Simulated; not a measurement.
# Na on the Mg site in MgO: how the atoms around it move

Na on the Mg site in MgO, a crystal with space group Fm3̄m: charge state −1, in a supercell of 54 atoms. The atoms were relaxed with r²SCAN.

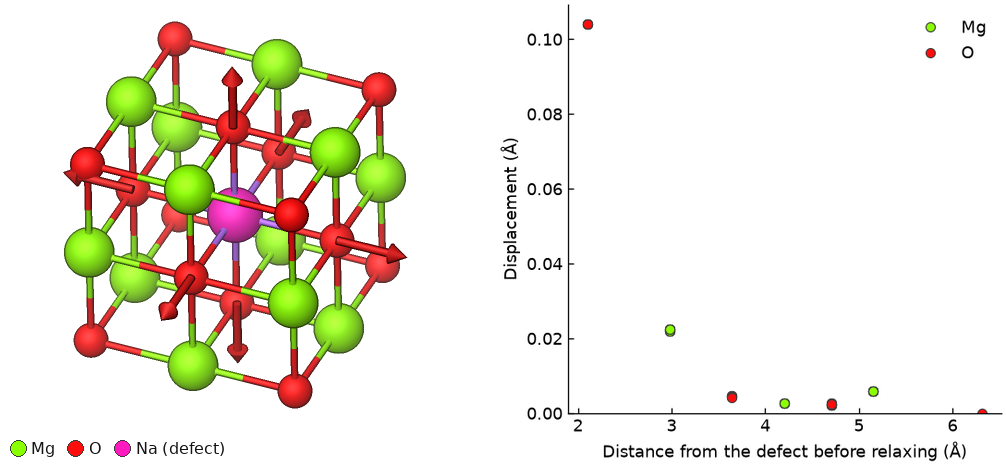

Left: the surroundings of the defect before relaxing, with arrows 14 times as long as the displacements. Right: how far each other atom moves.

The nearest neighbours of the Na atom are six O. Their distance from it grows from 2.10 to 2.21 Å on average. The largest displacement of another atom is 0.10 Å; beyond 4.5 Å, half the shortest distance between a defect and its periodic image, no atom moves by more than 0.01 Å.

Measured cost: 41 s on 4 threads of Intel Xeon Platinum 8375C at 2.90GHz (Ice Lake), shared host (relaxation of atoms, r2SCAN, NaMg26O27, 54 atoms, charge -1, k-mesh 1×1×1, cutoff 500 eV).
